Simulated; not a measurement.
**C₂H₇InO: inputs that go wrong**

Aim: try 3 inputs for C₂H₇InO as typed, read how each ends, and find what has to change.

Method: the settings change from run to run; program: unnamed code, Gaussian basis.

### 1 The molecule

The geometry comes from an earlier relaxation with PBE0-D4 in a triple-zeta def2 set; it is a stationary point, not always the lowest conformer. In takes a core potential in def2 sets; no spin-orbit term is included.

SMILES `C[O][InH][CH3]`, 11 atoms, charge 0, spin multiplicity 1.

Atoms are counted from 1 here; the program's logs count them from 0.

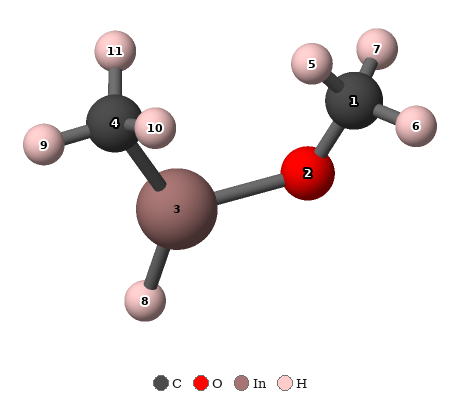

The structure; carbon dark grey, oxygen red, indium brown, hydrogen pink; atoms are numbered from 1 in the order of the file.

### 2 Input 1

Contents of in.yaml:

```yaml
crystal:
  periodic: [false, false, false]
  atoms:
    - {symbol: C, position_ang: [-1.108987, 3.341305, 0.777886]}
    - {symbol: O, position_ang: [-0.546797, 2.536197, -1.669038]}
    - {symbol: In, position_ang: [0.616876, -0.949157, -2.524831]}
    - {symbol: C, position_ang: [0.909369, -3.333080, 0.730628]}
    - {symbol: H, position_ang: [-0.858745, 1.870823, 2.230037]}
    - {symbol: H, position_ang: [0.099625, 4.940975, 1.316078]}
    - {symbol: H, position_ang: [-3.077696, 3.988518, 0.899193]}
    - {symbol: H, position_ang: [1.106826, -1.197142, -5.703101]}
    - {symbol: H, position_ang: [1.560162, -5.218624, 0.221990]}
    - {symbol: H, position_ang: [2.232562, -2.501269, 2.075848]}
    - {symbol: H, position_ang: [-0.933198, -3.478526, 1.645310]}
basis:
  gaussian: {orbitals: x2c-TZVPPall, point_charges: [{charge: 2.00, position_ang: [5.599, 0.202, -0.614]}]}
hamiltonian: {xc: {name: PBE0-DH}, pseudopotentials: {relativity: scalar}}
scf: {lower_state_search: off}
output: {forces: true}
```

On the command line:

```
$ dft run in.yaml --threads 4 --pin off --events-out ev --progress --plain --max-ram 10444MiB
```

The log of the run (excerpt; [...] marks lines left out):

```text
Functional definition: PBE0-DH
  name "PBE0-DH"
  cite "Brémond & Adamo, J. Chem. Phys. 135, 024106 (2011) doi:10.1063/1.3604569"
  cite "Perdew, Burke & Ernzerhof, Phys. Rev. Lett. 77, 3865 (1996) doi:10.1103/PhysRevLett.77.3865"
[...]
1658 factors; integrals over basis functions are off by at most 8.1e-4 eV
[...]
mean field -164208.10518300 eV, -6034.5365612238 hartree, gradient 2.2e-6 eV, S^2 0.000000; 0 other end points of the search recorded, 0 dependent functions left out; unrestricted orbitals would lower it
21 core orbitals not correlated: weight in the atoms' cores, before any rotation towards them, 1.000 or more for the frozen orbitals, at most 0.000 for the correlated occupied ones
reference -164208.10521864 eV, -6034.5365625337 hartree; 17, 17 occupied and 213, 213 virtual orbitals, 1658 factors
second order -42.66441732 eV of doubles, -0.00000000 eV of singles
[...]
Total energy: -164213.43827081 eV, -6034.7325485859 hartree
Relativity: scalar
Atom 0 at    -1.108987     3.341305     0.777886 Å, force    -0.537697     0.779534     1.981055 eV/Å
Atom 1 at    -0.546797     2.536197    -1.669038 Å, force     0.045994    -0.055853     1.373603 eV/Å
Atom 2 at     0.616876    -0.949157    -2.524831 Å, force    -0.506838     0.151418    -0.354104 eV/Å
Atom 3 at     0.909369    -3.333080     0.730628 Å, force     0.044212    -1.395538     1.912752 eV/Å
Atom 4 at    -0.858745     1.870823     2.230037 Å, force    -0.354539     2.213248    -2.280863 eV/Å
Atom 5 at     0.099625     4.940975     1.316078 Å, force    -1.811856    -2.479094    -0.901193 eV/Å
Atom 6 at    -3.077696     3.988518     0.899193 Å, force     3.056316    -1.046538    -0.293074 eV/Å
Atom 7 at     1.106826    -1.197142    -5.703101 Å, force    -0.052992     0.061004     0.693802 eV/Å
Atom 8 at     1.560162    -5.218624     0.221990 Å, force    -0.957958     2.847355     0.908176 eV/Å
Atom 9 at     2.232562    -2.501269     2.075848 Å, force    -1.873982    -1.263892    -1.915233 eV/Å
Atom 10 at    -0.933198    -3.478526     1.645310 Å, force     2.958934     0.171892    -1.302683 eV/Å
Dipole moment:    -0.737581    -0.510465    -0.326226 e Å
Checks for a lower state left out: starts, cluster_reference, orbital_swaps, neighbouring_geometries, increment
```

It took 23 s on 4 threads of Arm Neoverse V2, shared host; peak memory 0.88 GiB.

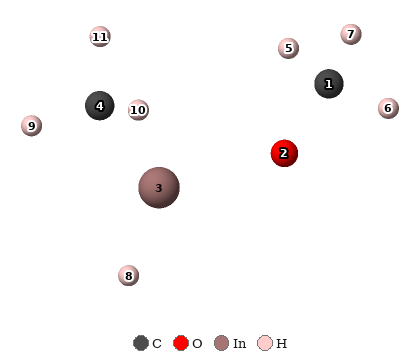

The geometry of this input.

**Diagnosis.** The run converged, but a converged run isn't a right one. The coordinates are in bohr but typed as ångström. The shortest distance is 2.06 Å (C4–H9), against 1.09 Å in the relaxed molecule. Its energy is no property of the relaxed molecule. Fix: take the coordinates from the file in ångström, and remove the point charge.

### 3 Input 2

Contents of in.yaml:

```yaml
crystal:
  periodic: [false, false, false]
  atoms:
    - {symbol: C, position_ang: [-0.586850, 1.768142, 0.411640]}
    - {symbol: O, position_ang: [-0.289352, 1.342097, -0.883216]}
    - {symbol: In, position_ang: [0.326437, -0.502272, -1.336082]}
    - {symbol: C, position_ang: [0.481217, -1.763790, 0.386631]}
    - {symbol: H, position_ang: [-0.454428, 0.989997, 1.180084]}
    - {symbol: H, position_ang: [0.052719, 2.614650, 0.696438]}
    - {symbol: H, position_ang: [-1.628646, 2.110632, 0.475832]}
    - {symbol: H, position_ang: [0.585707, -0.633500, -3.017950]}
    - {symbol: H, position_ang: [0.825602, -2.761576, 0.117472]}
    - {symbol: H, position_ang: [1.181421, -1.323614, 1.098491]}
    - {symbol: H, position_ang: [-0.493827, -1.840756, 0.870660]}
basis:
  gaussian: {orbitals: def2-mTZVP}
magnetization: {spin_polarized: true, initial_magnetization: 2}
hamiltonian: {xc: {name: HF}}
correlation: {method: mp2, frozen_orbitals: {C: 0}}
```

The command is unchanged.

The log of the run:

```text
Functional definition: HF
  name "HF"
  cite "Fock, Z. Phys. 61, 126 (1930) doi:10.1007/BF01340294"
  parent pbe
  exchange = exact_x
  correlation = 0
Error: "frozen_orbitals" has no count for O
```

It took 0.05 s on 4 threads of Arm Neoverse V2, shared host.

What is wrong: The program refused the input. Frozen orbitals are typed for one element alone, and the program wants a count for each. It also asks for charge 0 and multiplicity 3, another species or state than the molecule above. Fix: leave frozen_orbitals out, or give every element a count that its core really has, and set charge and spin to those of the species named.

### 4 Input 3

Contents of in.yaml:

```yaml
crystal:
  periodic: [false, false, false]
  atoms:
    - {symbol: C, position_ang: [-0.586850, 1.768142, 0.411640]}
    - {symbol: O, position_ang: [-0.289352, 1.342097, -0.883216]}
    - {symbol: In, position_ang: [0.326437, -0.502272, -1.336082]}
    - {symbol: C, position_ang: [0.481217, -1.763790, 0.386631]}
    - {symbol: H, position_ang: [-0.454428, 0.989997, 1.180084]}
    - {symbol: H, position_ang: [0.052719, 2.614650, 0.696438]}
    - {symbol: H, position_ang: [-1.628646, 2.110632, 0.475832]}
    - {symbol: H, position_ang: [0.585707, -0.633500, -3.017950]}
    - {symbol: H, position_ang: [0.825602, -2.761576, 0.117472]}
    - {symbol: H, position_ang: [1.181421, -1.323614, 1.098491]}
    - {symbol: H, position_ang: [-0.493827, -1.840756, 0.870660]}
basis:
  gaussian: {orbitals: def2-TZVP, nuclear_model: gaussian}
magnetization: {spin_polarized: true, initial_magnetization: 1}
hamiltonian: {xc: {name: BLYP}}
accuracy: high
output: {forces: true}
```

The command is unchanged.

The log of the run:

```text
Error: a molecule whose nuclei and cores have a total charge of 48 cannot have a net charge of 0 together with 1 unpaired electrons
```

It took 0.05 s on 4 threads of Arm Neoverse V2, shared host.

What is wrong: Refused before any calculation. The number of unpaired electrons doesn't fit the electron count. Fix: make charge and initial_magnetization agree: an even electron count takes an even number of unpaired electrons.

### 5 Summary

```csv
input,level,ended,cause,time
1,PBE0-DH/x2c-TZVPPall,converged,the coordinates are in bohr but typed as ångström,23 s
2,MP2/def2-mTZVP,refused,"frozen orbitals are typed for one element alone, and the program wants a count for each",0.05 s
3,BLYP/def2-TZVP,refused,the number of unpaired electrons doesn't fit the electron count,0.05 s
```

**Reading.** 1 converged, 2 refused. A refusal costs next to no computing time. The dangerous case is the input that converges on a wrong geometry, charge, spin, basis or grid: often only a look at the input shows it.
